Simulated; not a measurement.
**SiH (quartet): correlated methods under varied settings at distance Si1–H2 = 2.775 Å**

What do other methods and options give for SiH (quartet) at this geometry, and how long do they take?

Program: an electronic-structure code, Gaussian basis. Level of theory: the settings change from run to run. These are calculated values, not measurements.

18 further runs of the same task are left out: 1 for a mislabelled method, 11 that didn't finish, 6 set aside as unsound or not needed.

## (1) The system

The geometry derives from a PBE0/def2-TZVP stationary point (not a proven minimum). One bond is set to the value named and the two fragments are kept rigid.

2 atoms, charge 0, spin multiplicity 4.

Atoms are counted from 1 here; the program's logs count them from 0.

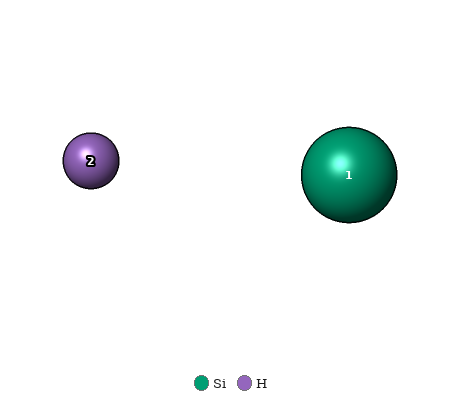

The geometry (silicon teal, hydrogen purple); atoms are numbered from 1 in the order of the file.

## (2) HF/def2-SVPD

File in.yaml:

```yaml
crystal:
  periodic: [false, false, false]
  atoms:
    - {symbol: Si, position_ang: [0.000000, 0.000000, 0.000000]}
    - {symbol: H, position_ang: [0.000000, 0.000000, 2.775000]}
basis:
  gaussian: {orbitals: def2-SVPD, fitting: {mean_field: def2-universal-jkfit}}
magnetization: {spin_polarized: true, initial_magnetization: 3}
hamiltonian: {xc: hf}
output: {forces: true, orbitals: {seedname: orbitals}}
```

Command:

```console
> dft run in.yaml --threads 1 --pin off --events-out ev --progress --plain --max-ram 2393MiB
```

What it wrote:

```text
Functional definition: HF
  name "HF"
  cite "Fock, Z. Phys. 61, 126 (1930) doi:10.1007/BF01340294"
  parent pbe
  exchange = exact_x
  correlation = 0
146 factors; integrals over basis functions are off by at most 5.9e-1 eV
mean field evaluation 1: about -7870.2422 eV, gradient 5.7e0 eV
mean field evaluation 2: about -7870.8600 eV, gradient 2.6e0 eV
mean field evaluation 4: about -7871.0178 eV, gradient 1.1e-1 eV
mean field evaluation 8: about -7869.3913 eV, gradient 9.4e0 eV
mean field evaluation 16: about -7870.4840 eV, gradient 3.4e0 eV
mean field evaluation 32: about -7863.1056 eV, gradient 1.2e1 eV
mean field evaluation 64: about -7870.2422 eV, gradient 5.7e0 eV
mean field -7871.01802572 eV, -289.2545772776 hartree, gradient 1.1e-5 eV, S^2 3.765143; 3 other end points of the search recorded, 0 dependent functions left out
the calculation of the forces begins
reference -7871.01802572 eV, -289.2545772776 hartree; 9, 6 occupied and 23, 26 virtual orbitals, 146 factors
Total energy: -7871.01802572 eV, -289.2545772776 hartree
Atom 0 at     0.000000     0.000000     0.000000 Å, force     0.000000     0.000000     0.067317 eV/Å
Atom 1 at     0.000000     0.000000     2.775000 Å, force    -0.000000    -0.000000    -0.067317 eV/Å
Dipole moment:    -0.000000     0.000000     0.036136 e Å
```

Wall time 0.18 s (1 thread of Arm Neoverse V1, shared host).

From the report: ⟨S²⟩ of the determinant 3.765 (pure quartet: 3.75).

## (3) HF/6-31++G**

Edit in.yaml of step 2 so:

```diff
@@ -6,3 +6,3 @@
 basis:
-  gaussian: {orbitals: def2-SVPD, fitting: {mean_field: def2-universal-jkfit}}
+  gaussian: {orbitals: "6-31++G**"}
 magnetization: {spin_polarized: true, initial_magnetization: 3}
```

Launched as before.

What it wrote (excerpt; [...] marks lines left out):

```text
Functional definition: HF
  name "HF"
  cite "Fock, Z. Phys. 61, 126 (1930) doi:10.1007/BF01340294"
  parent pbe
[...]
244 factors; integrals over basis functions are off by at most 6.0e-4 eV
[...]
mean field -7873.12291455 eV, -289.3319305154 hartree, gradient 9.1e-6 eV, S^2 3.758560; 3 other end points of the search recorded, 0 dependent functions left out
[...]
reference -7873.12291455 eV, -289.3319305154 hartree; 9, 6 occupied and 20, 23 virtual orbitals, 244 factors
Total energy: -7873.12291455 eV, -289.3319305154 hartree
Atom 0 at     0.000000     0.000000     0.000000 Å, force    -0.000000    -0.000000     0.057048 eV/Å
Atom 1 at     0.000000     0.000000     2.775000 Å, force     0.000000     0.000000    -0.057048 eV/Å
Dipole moment:    -0.000000     0.000000     0.021189 e Å
```

It took 0.21 s on 1 thread of Arm Neoverse V1, shared host.

From the report: ⟨S²⟩ of the determinant 3.759 (pure quartet: 3.75).

## (4) CCSDT(Q)/STO-3G

File in.yaml:

```yaml
crystal:
  periodic: [false, false, false]
  atoms:
    - {symbol: Si, position_ang: [0.000000, 0.000000, 0.000000]}
    - {symbol: H, position_ang: [0.000000, 0.000000, 2.775000]}
basis:
  gaussian: {orbitals: STO-3G}
magnetization: {spin_polarized: false, initial_magnetization: 3}
hamiltonian: {xc: {name: PBE}}
correlation: {method: ccsdt_q, electrons: all}
```

Same command.

What it wrote (excerpt; [...] marks lines left out):

```text
Functional definition: PBE
  name "PBE"
  cite "Perdew, Burke & Ernzerhof, Phys. Rev. Lett. 77, 3865 (1996) doi:10.1103/PhysRevLett.77.3865"
  parent pbe
[...]
142 factors; integrals over basis functions are off by at most 2.2e-8 eV
[...]
mean field -7788.96738523 eV, -286.2392718555 hartree, gradient 1.7e-6 eV, S^2 3.750000; 7 other end points of the search recorded, 0 dependent functions left out
[...]
reference -7780.50940878 eV, -285.9284469541 hartree; 9, 6 occupied and 1, 4 virtual orbitals, 142 factors
second order -0.24574635 eV of doubles, -0.11257339 eV of singles
cycle   1  -0.46155708 eV  change   -1.0e-1 eV  update   3.7e-2
[...]
cycle  12  -0.54596706 eV  change    3.2e-7 eV  update   4.2e-7
perturbative correction -0.00000289 eV, -0.0000001061 hartree
Total energy: -7781.05537873 eV, -285.9485109797 hartree
```

Wall time 0.99 s (1 thread of Arm Neoverse V1, shared host).

From the report: correlation -0.5460 eV; T1 0.014; largest double amplitude 0.09. The orbitals are Kohn-Sham ones, so correlation energy and T1 don't compare with those on Hartree-Fock orbitals.

## (5) CISDT/6-31G

File in.yaml:

```yaml
crystal:
  periodic: [false, false, false]
  atoms:
    - {symbol: Si, position_ang: [0.000000, 0.000000, 0.000000]}
    - {symbol: H, position_ang: [0.000000, 0.000000, 2.775000]}
basis:
  gaussian: {orbitals: 6-31G, fitting: {mean_field: def2-universal-jkfit}}
magnetization: {spin_polarized: false, initial_magnetization: 3}
correlation: {active_space: {ras: {orbitals: [1, 3, 6], electrons: 5, max_holes: 3, max_particles: 3}, fixed_orbitals: true}}
output: {forces: true}
```

Launched as before.

What it wrote (excerpt; [...] marks lines left out):

```text
Functional definition: HF
  name "HF"
  cite "Fock, Z. Phys. 61, 126 (1930) doi:10.1007/BF01340294"
  parent pbe
[...]
146 factors; integrals over basis functions are off by at most 1.7e-1 eV
[...]
mean field -7873.00020322 eV, -289.3274209572 hartree, gradient 1.1e-6 eV, S^2 3.750000; 7 other end points of the search recorded, 0 dependent functions left out
reference -7873.00020322 eV, -289.3274209572 hartree; 9, 6 occupied and 6, 9 virtual orbitals, 146 factors
state -7873.66603979 eV, -289.3518899999 hartree
[...]
Total energy: -7873.66603979 eV, -289.3518899999 hartree
Atom 0 at     0.000000     0.000000     0.000000 Å, force    -0.000000    -0.000000     0.112964 eV/Å
Atom 1 at     0.000000     0.000000     2.775000 Å, force     0.000000     0.000000    -0.112964 eV/Å
Dipole moment:    -0.000000     0.000000     0.031663 e Å
```

It took 0.21 s on 1 thread of Arm Neoverse V1, shared host.

From the report: 396 determinants.

## (6) CCSDTQ on UHF/STO-3G

File in.yaml:

```yaml
crystal:
  periodic: [false, false, false]
  atoms:
    - {symbol: Si, position_ang: [0.000000, 0.000000, 0.000000]}
    - {symbol: H, position_ang: [0.000000, 0.000000, 2.775000]}
basis:
  gaussian: {orbitals: STO-3G}
magnetization: {spin_polarized: true, initial_magnetization: 3}
correlation: {method: ccsdtq, electrons: outside_noble_gas}
accuracy: high
```

Same command.

What it wrote (excerpt; [...] marks lines left out):

```text
Functional definition: HF
  name "HF"
  cite "Fock, Z. Phys. 61, 126 (1930) doi:10.1007/BF01340294"
  parent pbe
[...]
142 factors; integrals over basis functions are off by at most 7.3e-9 eV
[...]
mean field -7780.64955175 eV, -285.9335971131 hartree, gradient 1.5e-8 eV, S^2 3.750856; 8 other end points of the search recorded, 0 dependent functions left out
determinant -7780.64955175 eV, -285.9335971131 hartree, with singles and doubles -7781.01284511 eV, -285.9469478977 hartree
determinant -7780.45340792 eV, -285.9263889603 hartree, with singles and doubles -7780.81746058 eV, -285.9397676489 hartree
determinant -7777.48593097 eV, -285.8173361938 hartree, with singles and doubles -7777.47703190 eV, -285.8170091591 hartree
determinant -7780.64955175 eV, -285.9335971131 hartree, with singles and doubles -7781.01505047 eV, -285.9470289433 hartree
determinant -7780.45340792 eV, -285.9263889603 hartree, with singles and doubles -7780.81782828 eV, -285.9397811616 hartree
5 core orbitals not correlated: weight in the atoms' cores, before any rotation towards them, 1.000 or more for the frozen orbitals, at most 0.000 for the correlated occupied ones
reference -7780.64955175 eV, -285.9335971131 hartree; 4, 1 occupied and 1, 4 virtual orbitals, 142 factors
second order -0.19681742 eV of doubles, -0.00000000 eV of singles
cycle   1  -0.28739927 eV  change   -9.1e-2 eV  update   3.3e-2
[...]
cycle  20  -0.36549741 eV  change   3.3e-10 eV  update  2.3e-10
Total energy: -7781.01504916 eV, -285.9470288953 hartree
```

Run time: 0.87 s. Hardware: 1 thread of Arm Neoverse V1, shared host.

From the report: ⟨S²⟩ of the determinant 3.751 (pure quartet: 3.75); correlation -0.3655 eV; T1 0.002; largest double amplitude 0.09.

## (7) CCSDT(Q) on UHF/cc-pVDZ

File in.yaml:

```yaml
crystal:
  periodic: [false, false, false]
  atoms:
    - {symbol: Si, position_ang: [0.000000, 0.000000, 0.000000]}
    - {symbol: H, position_ang: [0.000000, 0.000000, 2.775000]}
basis:
  gaussian: {orbitals: cc-pVDZ}
magnetization: {spin_polarized: true, initial_magnetization: 3}
correlation: {method: ccsdt_q, electrons: all}
scf: {lower_state_search: off}
output: {forces: true}
```

Launched as before.

What it wrote (excerpt; [...] marks lines left out):

```text
Functional definition: HF
  name "HF"
  cite "Fock, Z. Phys. 61, 126 (1930) doi:10.1007/BF01340294"
  parent pbe
[...]
393 factors; integrals over basis functions are off by at most 1.5e-7 eV
[...]
mean field -7873.62256646 eV, -289.3502923843 hartree, gradient 1.4e-6 eV, S^2 3.762928; 0 other end points of the search recorded, 0 dependent functions left out
reference -7873.62256646 eV, -289.3502923843 hartree; 9, 6 occupied and 14, 17 virtual orbitals, 393 factors
second order -1.39093819 eV of doubles, -0.00000000 eV of singles
cycle   1  -1.73588201 eV  change   -3.4e-1 eV  update   5.7e-2
[...]
cycle  17  -1.94563823 eV  change   -2.8e-8 eV  update   1.1e-7
perturbative correction -0.00116427 eV, -0.0000427861 hartree
[...]
Total energy: -7875.56936896 eV, -289.4218360567 hartree
Atom 0 at     0.000000     0.000000     0.000000 Å, force    -0.000000     0.000000     0.137049 eV/Å
Atom 1 at     0.000000     0.000000     2.775000 Å, force    -0.000000    -0.000000    -0.137049 eV/Å
Dipole moment:     0.000000     0.000000     0.038116 e Å
Checks for a lower state left out: starts, cluster_reference, orbital_swaps, neighbouring_geometries, increment
```

It took 59 s on 1 thread of Arm Neoverse V1, shared host; peak memory 0.75 GiB.

From the report: ⟨S²⟩ of the determinant 3.763 (pure quartet: 3.75); correlation -1.9468 eV; T1 0.006; largest double amplitude 0.08.

## (8) The runs in one table

```
                            level         correlated  functions  energy (eV)    time
                     HF/def2-SVPD                            32   -7871.0180  0.18 s
                     HF/6-31++G**                            29   -7873.1229  0.21 s
CCSDT(Q)/STO-3G (on PBE orbitals)                all         10   -7781.0554  0.99 s
                      CISDT/6-31G  outside noble gas         15   -7873.6660  0.21 s
             CCSDTQ on UHF/STO-3G  outside noble gas         10   -7781.0150  0.87 s
          CCSDT(Q) on UHF/cc-pVDZ                all         23   -7875.5694    59 s
```

## (9) Outcome

| quantity | value |
| --- | --- |
| runs | 6 |
| quickest | HF/def2-SVPD, 0.18 s |
| slowest | CCSDT(Q) on UHF/cc-pVDZ, 59 s |

In words: Total energies in different bases, with other cores or another treatment of relativity can't be set against each other. CCSDT(Q) on UHF/cc-pVDZ took 328 times as long as HF/def2-SVPD; the jobs differ in more than the method.
